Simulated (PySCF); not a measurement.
# H2O2Pt (triplet) at other levels of theory

What do other methods print for H2O2Pt (triplet)?

The runs use PySCF 2.14.0; method and basis as typed in the scripts.

6 further runs of the same task are left out: 6 that didn't finish.

### 1 Starting geometry

H2O2Pt (triplet): 5 atoms, charge 0, spin multiplicity 3.

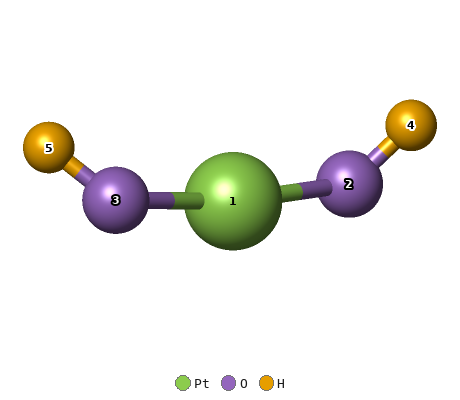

Start geometry, drawn with platinum green, oxygen purple, hydrogen amber; atoms are numbered from 1 in the order of the file.

### 2 The run that the others are compared with

Contents of input.py:

```python
from pyscf import gto, scf, mcscf, mrpt

mol = gto.M(
    atom='Pt 0 -0.033 0; O -0.0847 0.0719 1.9102; O 0.0847 0.0719 -1.9102; H -0.6493 0.7224 2.4062; H 0.6493 0.7224 -2.4062',
    basis='lanl2dz',
    ecp={'Pt': 'lanl2dz'},
    charge=0,
    spin=2,
    verbose=4,
)
mf = scf.ROHF(mol)
mf.kernel()
mc = mcscf.CASSCF(mf, 6, 6)
mc.kernel()
mc.analyze()
mrpt.NEVPT(mc).kernel()
mf.dip_moment()
print('orbital energies (hartree):', mf.mo_energy[..., max(0, mol.nelec[1]-3):mol.nelec[0]+3].round(4))
```

Started as:

```
$ OMP_NUM_THREADS=1 python input.py
```

Output:

```text
[lines on the frontier levels of each cycle are left out]
PySCF version 2.14.0

[INPUT] verbose = 4
[INPUT] num. atoms = 5
[INPUT] num. electrons = 36
[INPUT] charge = 0
[INPUT] spin (= nelec alpha-beta = 2S) = 2
[INPUT] symmetry False subgroup None
[INPUT] Mole.unit = angstrom
[INPUT] Symbol           X                Y                Z      unit          X                Y                Z       unit  Magmom
[INPUT]  1 Pt     0.000000000000  -0.033000000000   0.000000000000 AA    0.000000000000  -0.062360962111   0.000000000000 Bohr   0.0
[INPUT]  2 O     -0.084700000000   0.071900000000   1.910200000000 AA   -0.160059802751   0.135871308356   3.609754843144 Bohr   0.0
[INPUT]  3 O      0.084700000000   0.071900000000  -1.910200000000 AA    0.160059802751   0.135871308356  -3.609754843144 Bohr   0.0
[INPUT]  4 H     -0.649300000000   0.722400000000   2.406200000000 AA   -1.226999172680   1.365138152386   4.547059000928 Bohr   0.0
[INPUT]  5 H      0.649300000000   0.722400000000  -2.406200000000 AA    1.226999172680   1.365138152386  -4.547059000928 Bohr   0.0

nuclear repulsion = 106.294464683675
number of shells = 21
number of NR pGTOs = 96
number of NR cGTOs = 44
basis = lanl2dz
ecp = {'Pt': 'lanl2dz'}

******** <class 'pyscf.scf.rohf.ROHF'> ********
method = ROHF
initial guess = minao
damping factor = 0
level_shift factor = 0
DIIS = <class 'pyscf.scf.diis.CDIIS'>
diis_start_cycle = 1
diis_space = 8
diis_damp = 0
SCF conv_tol = 1e-09
SCF conv_tol_grad = None
SCF max_cycles = 50
direct_scf = True
direct_scf_tol = 1e-13
num. doubly occ = 17  num. singly occ = 2
Set gradient conv threshold to 3.16228e-05
init E= -267.976797883624
cycle= 1 E= -267.227048125048  delta_E= 0.75  |g|= 2.27  |ddm|= 3.31
cycle= 2 E= -267.238045032853  delta_E= -0.011  |g|= 2.21  |ddm|= 3.48

cycle= 3 E= -268.603661264991  delta_E= -1.37  |g|= 0.737  |ddm|= 2.59
cycle= 4 E= -269.045564680207  delta_E= -0.442  |g|= 0.136  |ddm|= 1.62
cycle= 5 E= -269.061257411186  delta_E= -0.0157  |g|= 0.0721  |ddm|= 0.25
cycle= 6 E= -269.065747369568  delta_E= -0.00449  |g|= 0.0385  |ddm|= 0.126
cycle= 7 E= -269.067648468443  delta_E= -0.0019  |g|= 0.019  |ddm|= 0.103
cycle= 8 E= -269.068525572811  delta_E= -0.000877  |g|= 0.00956  |ddm|= 0.0559
cycle= 9 E= -269.069587920318  delta_E= -0.00106  |g|= 0.00711  |ddm|= 0.0877
cycle= 10 E= -269.070622646462  delta_E= -0.00103  |g|= 0.005  |ddm|= 0.122
cycle= 11 E= -269.071127322251  delta_E= -0.000505  |g|= 0.00377  |ddm|= 0.118
cycle= 12 E= -269.071197016084  delta_E= -6.97e-05  |g|= 0.00149  |ddm|= 0.0311
cycle= 13 E= -269.071228357902  delta_E= -3.13e-05  |g|= 0.00112  |ddm|= 0.0267
cycle= 14 E= -269.071244533636  delta_E= -1.62e-05  |g|= 0.000905  |ddm|= 0.0122
cycle= 15 E= -269.071263682599  delta_E= -1.91e-05  |g|= 0.00057  |ddm|= 0.0195
cycle= 16 E= -269.071273840886  delta_E= -1.02e-05  |g|= 0.000416  |ddm|= 0.0219
cycle= 17 E= -269.071274654043  delta_E= -8.13e-07  |g|= 7.85e-05  |ddm|= 0.00661
cycle= 18 E= -269.071274679078  delta_E= -2.5e-08  |g|= 2.68e-05  |ddm|= 0.00114
cycle= 19 E= -269.071274679404  delta_E= -3.26e-10  |g|= 8.1e-06  |ddm|= 0.000103
Extra cycle  E= -269.071274679461  delta_E= -5.71e-11  |g|= 4.06e-06  |ddm|= 1.37e-05
converged SCF energy = -269.071274679461

******** <class 'pyscf.mcscf.mc1step.CASSCF'> ********
CAS (4e+2e, 6o), ncore = 15, nvir = 23
max_cycle_macro = 50
max_cycle_micro = 4
conv_tol = 1e-07
conv_tol_grad = None
orbital rotation max_stepsize = 0.02
orbital rotation threshold for CI restart = 0.01
augmented hessian ah_max_cycle = 30
augmented hessian ah_conv_tol = 1e-12
augmented hessian ah_linear dependence = 1e-14
augmented hessian ah_level shift = 1e-08
augmented hessian ah_start_tol = 2.5
augmented hessian ah_start_cycle = 3
augmented hessian ah_grad_trust_region = 3
kf_trust_region = 3
kf_interval = 4
ci_response_space = 4
ci_grad_trust_region = 3
with_dep4 0
natorb = False
canonicalization = True
sorting_mo_energy = False
ao2mo_level = 2
internal_rotation = False
******** <class 'pyscf.fci.direct_spin1.FCISolver'> ********
max. cycles = 50
conv_tol = 1e-08
davidson only = False
linear dependence = 1e-12
level shift = 0.001
max iter space = 12
nroots = 1
pspace_size = 400
spin = None
CASCI E = -269.071934285627  S^2 = 2.0000000
Set conv_tol_grad to 0.000316228
macro iter   1 ( 21 JK    4 micro), CASSCF E = -269.076238780580  dE = -4.30449495e-03  S^2 = 2.0000000
               |grad[o]|=0.00425  |grad[c]|=0.0192  |ddm|=0.0136  |maxRot[o]|=0.306
macro iter   2 ( 21 JK    4 micro), CASSCF E = -269.083139848464  dE = -6.90106788e-03  S^2 = 2.0000000
               |grad[o]|=0.0118  |grad[c]|=0.0277  |ddm|=0.00973  |maxRot[o]|=0.308
macro iter   3 ( 21 JK    4 micro), CASSCF E = -269.088983293314  dE = -5.84344485e-03  S^2 = 2.0000000
               |grad[o]|=0.0138  |grad[c]|=0.0335  |ddm|=0.00904  |maxRot[o]|=0.242
macro iter   4 ( 21 JK    4 micro), CASSCF E = -269.094745644037  dE = -5.76235072e-03  S^2 = 2.0000000
               |grad[o]|=0.0145  |grad[c]|=0.088  |ddm|=0.0855  |maxRot[o]|= 0.13
macro iter   5 ( 12 JK    3 micro), CASSCF E = -269.107394261614  dE = -1.26486176e-02  S^2 = 2.0000000
               |grad[o]|=0.0216  |grad[c]|=0.0966  |ddm|=0.0856  |maxRot[o]|=0.144
macro iter   6 ( 21 JK    4 micro), CASSCF E = -269.112818213902  dE = -5.42395229e-03  S^2 = 2.0000000
               |grad[o]|=0.026  |grad[c]|=0.0227  |ddm|=0.0204  |maxRot[o]|=0.133
macro iter   7 ( 21 JK    4 micro), CASSCF E = -269.114133801211  dE = -1.31558731e-03  S^2 = 2.0000000
               |grad[o]|=0.0221  |grad[c]|=0.0234  |ddm|=0.0112  |maxRot[o]|=0.081
macro iter   8 ( 21 JK    4 micro), CASSCF E = -269.116979143092  dE = -2.84534188e-03  S^2 = 2.0000000
               |grad[o]|=0.0213  |grad[c]|=0.0182  |ddm|=0.0229  |maxRot[o]|=0.0903
macro iter   9 ( 21 JK    4 micro), CASSCF E = -269.117402474446  dE = -4.23331354e-04  S^2 = 2.0000000
               |grad[o]|= 0.02  |grad[c]|=0.0175  |ddm|=0.0231  |maxRot[o]|=0.056
macro iter  10 ( 21 JK    4 micro), CASSCF E = -269.119030959794  dE = -1.62848535e-03  S^2 = 2.0000000
               |grad[o]|=0.0195  |grad[c]|=0.0177  |ddm|=0.0552  |maxRot[o]|=0.105
macro iter  11 ( 21 JK    4 micro), CASSCF E = -269.121935223134  dE = -2.90426334e-03  S^2 = 2.0000000
               |grad[o]|=0.0193  |grad[c]|=0.0167  |ddm|=0.147  |maxRot[o]|=0.221
macro iter  12 ( 21 JK    4 micro), CASSCF E = -269.128218274748  dE = -6.28305161e-03  S^2 = 2.0000000
               |grad[o]|=0.0208  |grad[c]|=0.0168  |ddm|=0.234  |maxRot[o]|=0.305
macro iter  13 ( 21 JK    4 micro), CASSCF E = -269.132707019426  dE = -4.48874468e-03  S^2 = 2.0000000
               |grad[o]|=0.0211  |grad[c]|=0.0225  |ddm|=0.252  |maxRot[o]|=0.221
[... 260 lines left out ...]
pop of  0 Pt 5dxy         0.00754
pop of  0 Pt 5dyz         0.82773
pop of  0 Pt 5dz^2        0.01356
pop of  0 Pt 5dxz         0.79268
pop of  0 Pt 5dx2-y2      0.00198
pop of  0 Pt 6dxy         0.00016
pop of  0 Pt 6dyz         0.00256
pop of  0 Pt 6dz^2        0.00193
pop of  0 Pt 6dxz         0.00251
pop of  0 Pt 6dx2-y2     -0.00001
pop of  1 O 1s            0.00000
pop of  1 O 2s            0.00119
pop of  1 O 3s            0.00001
pop of  1 O 2px           0.08039
pop of  1 O 2py           0.07609
pop of  1 O 2pz           0.03362
pop of  1 O 3px          -0.00086
pop of  1 O 3py          -0.00069
pop of  1 O 3pz           0.00207
pop of  2 O 1s            0.00000
pop of  2 O 2s            0.00111
pop of  2 O 3s            0.00001
pop of  2 O 2px           0.04494
pop of  2 O 2py           0.04422
pop of  2 O 2pz           0.02104
pop of  2 O 3px           0.00012
pop of  2 O 3py           0.00020
pop of  2 O 3pz           0.00092
pop of  3 H 1s            0.00391
pop of  3 H 2s            0.00003
pop of  4 H 1s            0.00395
pop of  4 H 2s            0.00009
 ** Mulliken atomic charges  **
charge of    0Pt =     16.31237
charge of    1O =      7.80818
charge of    2O =      7.88743
charge of    3H =      0.99606
charge of    4H =      0.99596
spop of 0 Pt 5s         0.00000
spop of 0 Pt 6s         0.03242
spop of 0 Pt 7s         0.00546
spop of 0 Pt 5px        0.00000
spop of 0 Pt 5py        0.00000
spop of 0 Pt 5pz        0.00003
spop of 0 Pt 6px       -0.00054
spop of 0 Pt 6py       -0.00049
spop of 0 Pt 6pz        0.00031
spop of 0 Pt 7px       -0.00014
spop of 0 Pt 7py       -0.00012
spop of 0 Pt 7pz        0.00005
spop of 0 Pt 5dxy       0.00754
spop of 0 Pt 5dyz       0.82773
spop of 0 Pt 5dz^2      0.01356
spop of 0 Pt 5dxz       0.79268
spop of 0 Pt 5dx2-y2    0.00198
spop of 0 Pt 6dxy       0.00016
spop of 0 Pt 6dyz       0.00256
spop of 0 Pt 6dz^2      0.00193
spop of 0 Pt 6dxz       0.00251
spop of 0 Pt 6dx2-y2   -0.00001
spop of 1 O 1s          0.00000
spop of 1 O 2s          0.00119
spop of 1 O 3s          0.00001
spop of 1 O 2px         0.08039
spop of 1 O 2py         0.07609
spop of 1 O 2pz         0.03362
spop of 1 O 3px        -0.00086
spop of 1 O 3py        -0.00069
spop of 1 O 3pz         0.00207
spop of 2 O 1s          0.00000
spop of 2 O 2s          0.00111
spop of 2 O 3s          0.00001
spop of 2 O 2px         0.04494
spop of 2 O 2py         0.04422
spop of 2 O 2pz         0.02104
spop of 2 O 3px         0.00012
spop of 2 O 3py         0.00020
spop of 2 O 3pz         0.00092
spop of 3 H 1s          0.00391
spop of 3 H 2s          0.00003
spop of 4 H 1s          0.00395
spop of 4 H 2s          0.00009
Mulliken atomic spins:
spin of  0Pt =      1.68763
spin of  1O =      0.19182
spin of  2O =      0.11257
spin of  3H =      0.00394
spin of  4H =      0.00404

******** <class 'pyscf.mrpt.nevpt2.NEVPT'> ********
NEVPT2 (4e+2e, 6o), ncore = 15, nvir = 23
root = 0
Natural occ [1.97038652 1.96722628 1.00774493 1.00318646 0.029847   0.0216088 ]
Natural orbital (expansion on meta-Lowdin AOs) in CAS space
               #1        #2        #3        #4        #5
0 Pt 5s         -0.00068   0.00307   0.00084   0.00103   0.00166
0 Pt 6s          0.04025  -0.19826   0.10504   0.14206   0.49141
0 Pt 7s          0.01844  -0.04825   0.04121   0.05960   0.18429
0 Pt 5px        -0.01201  -0.00767   0.00097  -0.00126   0.00176
0 Pt 5py        -0.01008   0.00777   0.00127   0.00141  -0.00078
0 Pt 5pz         0.00270   0.02292   0.00358  -0.00437   0.00289
0 Pt 6px         0.05841   0.03539  -0.01017   0.01029  -0.10586
0 Pt 6py         0.05133  -0.03327  -0.01227  -0.01197   0.10665
0 Pt 6pz        -0.00149  -0.03571  -0.00767   0.01134   0.18624
0 Pt 7px         0.03149   0.01489  -0.00683   0.00623  -0.04285
0 Pt 7py         0.02755  -0.01487  -0.00745  -0.00671   0.04454
0 Pt 7pz         0.00049  -0.00272   0.00537  -0.00424  -0.01020
0 Pt 5dxy        0.01292  -0.02814   0.03148  -0.08091   0.00064
0 Pt 5dyz        0.22927  -0.18441   0.62759  -0.65967  -0.00793
0 Pt 5dz^2      -0.04230  -0.20317  -0.06193  -0.10138   0.32829
0 Pt 5dxz        0.25128   0.11487   0.63756   0.62308  -0.02999
0 Pt 5dx2-y2    -0.01711  -0.00134  -0.04240  -0.01314  -0.00018
0 Pt 6dxy        0.00357  -0.00160   0.00542  -0.01159  -0.00737
0 Pt 6dyz        0.04114  -0.03246   0.04064  -0.04282   0.08682
0 Pt 6dz^2      -0.01244   0.02324  -0.02600  -0.03544  -0.03433
0 Pt 6dxz        0.04587   0.01977   0.04165   0.04121  -0.06787
0 Pt 6dx2-y2    -0.00833   0.00070  -0.00250   0.00049  -0.00170
1 O 1s           0.00005   0.00042   0.00004  -0.00012   0.00071
1 O 2s          -0.00420  -0.16417  -0.00621  -0.02736  -0.11920
1 O 3s           0.00026  -0.02400   0.00057  -0.00038   0.09899
1 O 2px          0.69785   0.22306  -0.25740  -0.10462   0.04476
1 O 2py          0.60794  -0.27028  -0.25124   0.09913  -0.04305
1 O 2pz          0.01959   0.82937   0.03548  -0.18060   0.27092
1 O 3px          0.05136   0.01856  -0.00124   0.01082  -0.17833
1 O 3py          0.04403  -0.02188  -0.00231  -0.01281   0.19068
1 O 3pz         -0.00110   0.05264  -0.00152  -0.03046  -0.55441
2 O 1s          -0.00001  -0.00005  -0.00010   0.00004   0.00021
2 O 2s          -0.00686   0.05757  -0.03309  -0.00428  -0.09956
2 O 3s           0.00197   0.01295  -0.00251   0.00173  -0.03936
2 O 2px          0.04011   0.03847   0.10526   0.18419  -0.00501
2 O 2py          0.03229  -0.03430   0.08978  -0.19006  -0.02041
2 O 2pz          0.05612   0.11187   0.14053  -0.03156  -0.19445
2 O 3px          0.00620   0.00810  -0.00705   0.00891  -0.01156
2 O 3py          0.00455  -0.00338  -0.00960  -0.01065   0.01170
2 O 3pz          0.01122   0.02130   0.02994   0.00120  -0.06817
3 H 1s           0.00748  -0.00718   0.00400   0.06150   0.08162
3 H 2s           0.00077  -0.02161   0.00364  -0.00486   0.03062
4 H 1s           0.01844  -0.02947   0.06272   0.00299   0.04682
4 H 2s          -0.00135   0.00252  -0.00783   0.00558  -0.00362
               #6
0 Pt 5s         -0.00009
0 Pt 6s         -0.01196
0 Pt 7s          0.00124
0 Pt 5px        -0.00408
0 Pt 5py        -0.00374
0 Pt 5pz        -0.00018
0 Pt 6px         0.25099
0 Pt 6py         0.23145
0 Pt 6pz         0.01053
0 Pt 7px         0.13881
0 Pt 7py         0.12605
0 Pt 7pz        -0.00306
0 Pt 5dxy       -0.00095
0 Pt 5dyz       -0.02771
0 Pt 5dz^2       0.00052
0 Pt 5dxz       -0.03014
0 Pt 5dx2-y2     0.00531
0 Pt 6dxy        0.00665
0 Pt 6dyz        0.19404
0 Pt 6dz^2      -0.00455
0 Pt 6dxz        0.21252
0 Pt 6dx2-y2    -0.03373
1 O 1s           0.00002
1 O 2s          -0.00160
1 O 3s           0.00306
1 O 2px         -0.07427
1 O 2py         -0.07079
1 O 2pz         -0.00377
1 O 3px          0.64576
1 O 3py          0.57598
1 O 3pz         -0.00964
2 O 1s           0.00002
2 O 2s           0.00891
2 O 3s           0.00674
2 O 2px         -0.01250
2 O 2py         -0.00882
2 O 2pz         -0.01665
2 O 3px          0.03240
2 O 3py          0.03024
2 O 3pz         -0.00441
3 H 1s           0.00811
3 H 2s           0.00327
4 H 1s          -0.01198
4 H 2s           0.00486
<CAS-nat-orb|mo-hf>  16     14      -0.51239013
<CAS-nat-orb|mo-hf>  16     16       0.50896646
<CAS-nat-orb|mo-hf>  17     11      -0.45463770
<CAS-nat-orb|mo-hf>  17     12      -0.44226283
<CAS-nat-orb|mo-hf>  17     16       0.50505745
<CAS-nat-orb|mo-hf>  18     17       0.58418555
<CAS-nat-orb|mo-hf>  18     19       0.70331896
<CAS-nat-orb|mo-hf>  19     17      -0.57856655
<CAS-nat-orb|mo-hf>  19     19       0.69054905
<CAS-nat-orb|mo-hf>  20     23       0.55144841
<CAS-nat-orb|mo-hf>  20     34       0.42181053
<CAS-nat-orb|mo-hf>  21     35       0.51271130
<CAS-nat-orb|mo-hf>  21     36       0.51785814
Sr    (-1)',   E = -0.00385269581739
Si    (+1)',   E = -0.00312141415712
Sijrs (0)  ,   E = -0.16444151848265
Sijr  (+1) ,   E = -0.03251031358363
Srsi  (-1) ,   E = -0.02131914848471
Srs   (-2) ,   E = -0.00201547378487
Sij   (+2) ,   E = -0.00487344893413
Sir   (0)' ,   E = -0.05549431436262
Nevpt2 Energy = -0.287628327607119
Dipole moment(X, Y, Z, Debye):  0.00000,  2.27987,  0.00000
orbital energies (hartree): [-0.4858 -0.4654 -0.4175 -0.2576 -0.2352  0.0547  0.0582  0.0919]
```

Run time: 19 s. Hardware: 1 thread of Arm Neoverse N1, shared host; peak memory 0.13 GiB.

It gives: E(SCF) = -269.071275 Eh, E(CAS) − E(SCF) = -0.06718 Eh, NEVPT2 = -0.28763 Eh, μ = 2.28 D (of the SCF density).

No search for the lowest state was made; open d or f shells can end in a higher solution. The triplet is typed in the script; nothing here shows that it is the ground state.

Natural occupations of the active orbitals: 1.97, 1.97, 1.01, 1.00, 0.03, 0.02. All lie within 0.1 of a whole number.

### 3 Hse06 (ROKS)

Run 1 changes functional: none (Hartree–Fock) → hse06; SCF type: ROHF → ROKS; step after the SCF: nevpt2 → analyze.

Changes to input.py since step 2:

```diff
@@ -1,2 +1,2 @@
-from pyscf import gto, scf, mcscf, mrpt
+from pyscf import gto, dft
 
@@ -10,8 +10,5 @@
 )
-mf = scf.ROHF(mol)
+mf = dft.ROKS(mol, xc='hse06')
 mf.kernel()
-mc = mcscf.CASSCF(mf, 6, 6)
-mc.kernel()
-mc.analyze()
-mrpt.NEVPT(mc).kernel()
+mf.mulliken_pop()
 mf.dip_moment()
```

Started as:

```
$ OMP_NUM_THREADS=1 python input.py
```

Output:

```text
[... 23 set-up lines left out, the same as in an earlier log ...]
******** <class 'pyscf.dft.roks.ROKS'> ********
method = ROKS
[... 13 set-up lines left out, the same as in an earlier log ...]
XC library pyscf.dft.libxc version 7.0.0
    S. Lehtola, C. Steigemann, M. J.T. Oliveira, and M. A.L. Marques.,  SoftwareX 7, 1–5 (2018)
XC functionals = hse06
    J. Heyd, G. E. Scuseria, and M. Ernzerhof.,  J. Chem. Phys. 118, 8207 (2003)
    J. Heyd, G. E. Scuseria, and M. Ernzerhof.,  J. Chem. Phys. 124, 219906 (2006)
    A. V. Krukau, O. A. Vydrov, A. F. Izmaylov, and G. E. Scuseria.,  J. Chem. Phys. 125, 224106 (2006)
radial grids:
    Treutler-Ahlrichs [JCP 102, 346 (1995); DOI:10.1063/1.469408] (M4) radial grids
[... 1 set-up line left out, the same as in an earlier log ...]
becke partition: Becke, JCP 88, 2547 (1988); DOI:10.1063/1.454033
pruning grids: <function nwchem_prune>
grids dens level: 3
symmetrized grids: False
atomic radii adjust function: <function treutler_atomic_radii_adjust>
small_rho_cutoff = 0
[... 1 set-up line left out, the same as in an earlier log ...]
tot grids = 72088
init E= -269.707202858158
  HOMO = 0.0936409953495381  LUMO = 0.127947459338868  gap/eV = 0.93353
cycle= 1 E= -258.348831054085  delta_E= 11.4  |g|= 3.72  |ddm|= 5.94

WARN: HOMO -0.662247609029506 >= LUMO -0.664838972033018

cycle= 2 E= -253.845857283402  delta_E=  4.5  |g|= 5.43  |ddm|= 8.07
  HOMO = -0.995246670041805  LUMO = -0.72004620150148  gap/eV = 7.48859
cycle= 3 E= -268.726651522764  delta_E= -14.9  |g|= 1.89  |ddm|= 5.12

WARN: HOMO -0.0623342666573272 >= LUMO -0.360067395071272

cycle= 4 E= -269.869967284267  delta_E= -1.14  |g|= 0.678  |ddm|= 3.06
  HOMO = -0.390463006317057  LUMO = -0.149584594336686  gap/eV = 6.55464
cycle= 5 E= -270.449738969574  delta_E= -0.58  |g|= 0.673  |ddm|=  2.4
  HOMO = -0.301283368315677  LUMO = -0.0788950694612907  gap/eV = 6.05149
cycle= 6 E= -270.54254264299  delta_E= -0.0928  |g|= 0.318  |ddm|= 0.26
  HOMO = -0.247876261103606  LUMO = -0.0287797458065411  gap/eV = 5.96192
cycle= 7 E= -270.571248613003  delta_E= -0.0287  |g|= 0.119  |ddm|= 0.227
  HOMO = -0.233217148030188  LUMO = -0.0163557319691918  gap/eV = 5.90110
cycle= 8 E= -270.576762839681  delta_E= -0.00551  |g|= 0.0471  |ddm|= 0.0988
  HOMO = -0.231328660796301  LUMO = -0.0151849830211259  gap/eV = 5.88157
cycle= 9 E= -270.577588336272  delta_E= -0.000825  |g|= 0.00933  |ddm|= 0.05
  HOMO = -0.232740303180185  LUMO = -0.0162213338812767  gap/eV = 5.89178
cycle= 10 E= -270.577613000349  delta_E= -2.47e-05  |g|= 0.00533  |ddm|= 0.00679
  HOMO = -0.23327768358263  LUMO = -0.0165455385234985  gap/eV = 5.89758
cycle= 11 E= -270.577622251131  delta_E= -9.25e-06  |g|= 0.00179  |ddm|= 0.00372
  HOMO = -0.233602130635618  LUMO = -0.0167846876943671  gap/eV = 5.89990
cycle= 12 E= -270.577623477456  delta_E= -1.23e-06  |g|= 0.000107  |ddm|= 0.00204
  HOMO = -0.233607339649009  LUMO = -0.0167908159134456  gap/eV = 5.89988
cycle= 13 E= -270.577623499485  delta_E= -2.2e-08  |g|= 3.23e-05  |ddm|= 0.000648
  HOMO = -0.233613015781986  LUMO = -0.0167955631288432  gap/eV = 5.89990
cycle= 14 E= -270.577623503865  delta_E= -4.38e-09  |g|= 2.42e-05  |ddm|= 0.000372
  HOMO = -0.233613709716092  LUMO = -0.0167961341194851  gap/eV = 5.89991
cycle= 15 E= -270.577623504207  delta_E= -3.42e-10  |g|= 1.2e-05  |ddm|= 5.03e-05
  HOMO = -0.233614290275915  LUMO = -0.016796898187867  gap/eV = 5.89990
Extra cycle  E= -270.577623503885  delta_E= 3.22e-10  |g|= 4.43e-05  |ddm|= 6.91e-05
converged SCF energy = -270.577623503885
 ** Mulliken pop  **
pop of  0 Pt 5s           1.97591
pop of  0 Pt 6s           0.35849
pop of  0 Pt 7s           0.59722
pop of  0 Pt 5px          1.99679
pop of  0 Pt 5py          1.99672
pop of  0 Pt 5pz          2.00433
pop of  0 Pt 6px          0.05987
pop of  0 Pt 6py          0.05485
pop of  0 Pt 6pz          0.02949
pop of  0 Pt 7px          0.00853
pop of  0 Pt 7py          0.00777
pop of  0 Pt 7pz          0.01566
pop of  0 Pt 5dxy         1.78377
pop of  0 Pt 5dyz         1.23814
pop of  0 Pt 5dz^2        1.41176
pop of  0 Pt 5dxz         1.23907
pop of  0 Pt 5dx2-y2      1.78152
pop of  0 Pt 6dxy         0.21680
pop of  0 Pt 6dyz         0.15476
pop of  0 Pt 6dz^2        0.14589
pop of  0 Pt 6dxz         0.15467
pop of  0 Pt 6dx2-y2      0.21669
pop of  1 O 1s            1.99929
pop of  1 O 2s            0.92738
pop of  1 O 3s            0.95213
pop of  1 O 2px           1.15317
pop of  1 O 2py           1.12776
pop of  1 O 2pz           1.11678
pop of  1 O 3px           0.47398
pop of  1 O 3py           0.45162
pop of  1 O 3pz           0.48825
pop of  2 O 1s            1.99929
pop of  2 O 2s            0.92739
pop of  2 O 3s            0.95212
pop of  2 O 2px           1.15319
pop of  2 O 2py           1.12777
pop of  2 O 2pz           1.11680
pop of  2 O 3px           0.47398
pop of  2 O 3py           0.45162
pop of  2 O 3pz           0.48825
pop of  3 H 1s            0.46321
pop of  3 H 2s            0.12206
pop of  4 H 1s            0.46321
pop of  4 H 2s            0.12205
 ** Mulliken atomic charges  **
charge of    0Pt =      0.55129
charge of    1O =     -0.69036
charge of    2O =     -0.69041
charge of    3H =      0.41474
charge of    4H =      0.41474
Dipole moment(X, Y, Z, Debye):  0.00000,  2.20508,  0.00041
orbital energies (hartree): [-0.3067 -0.3062 -0.2803 -0.2338 -0.2336 -0.0168 -0.0056 -0.003 ]
```

Run time: 16 s. Hardware: 1 thread of Arm Neoverse N1, shared host; peak memory 0.24 GiB.

Result: E(SCF) = -270.577624 Eh, 15 cycles, μ = 2.21 D.

[end of part 1 of 2]
